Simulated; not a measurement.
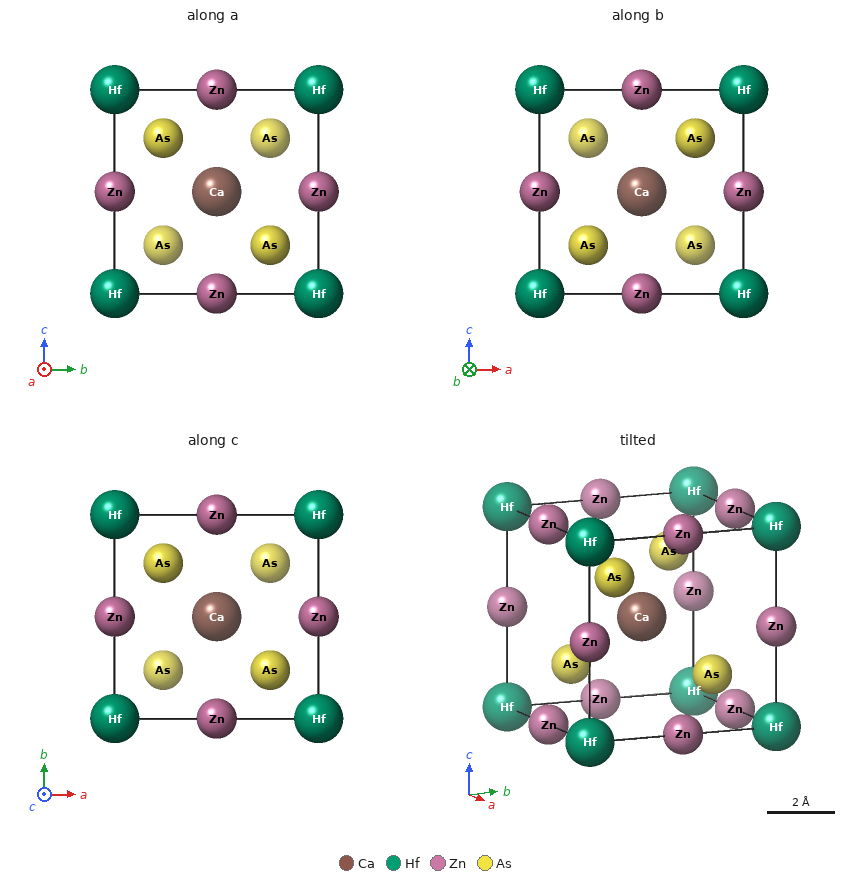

An orthographic spheres-only view of the structure, along the a axis, along the b axis, along the c axis and slightly off an axis. The lines enclose the conventional unit cell; boundary atoms appear with their images.

Lattice parameters: a = 6.1701 Å, b = 6.1701 Å, c = 6.1701 Å, α = 90.000°, β = 90.000°, γ = 90.000°.

Q: Set out the cell and atoms as a CIF with its space group and independent sites, with free fractional coordinates to two decimals.

A:
```cif
data_structure
_symmetry_space_group_name_H-M 'P -4 3 m'
_symmetry_Int_Tables_number 215
_cell_length_a 6.1701
_cell_length_b 6.1701
_cell_length_c 6.1701
_cell_angle_alpha 90.000
_cell_angle_beta 90.000
_cell_angle_gamma 90.000
_cell_volume 234.90
loop_
_atom_site_label
_atom_site_type_symbol
_atom_site_symmetry_multiplicity
_atom_site_Wyckoff_symbol
_atom_site_fract_x
_atom_site_fract_y
_atom_site_fract_z
_atom_site_occupancy
Ca1 Ca 1 b 0.50 0.50 0.50 1
Hf1 Hf 1 a 0.00 0.00 0.00 1
Zn1 Zn 3 d 0.00 0.50 0.00 1
As1 As 4 e 0.24 0.24 0.24 1
```

The initial geometry was a structure type filled with these elements by a generator (whether the compound takes this form wasn't checked). What is shown is the relaxed result from DFT PBE, scalar-relativistic, plane waves, PAW.

Time and hardware: the PBE cell relaxation behind this (9 atoms in its input) took 2.3 min on one thread of Intel Xeon Platinum 8375C (Ice Lake), with a peak memory of 0.73 GiB. Command: `dft run input.yaml --threads 1 --pin off --max-ram 2560MiB --backend cpu --events-out ev --progress --plain --runs-dir out`. The host was shared, and the program was a development build.
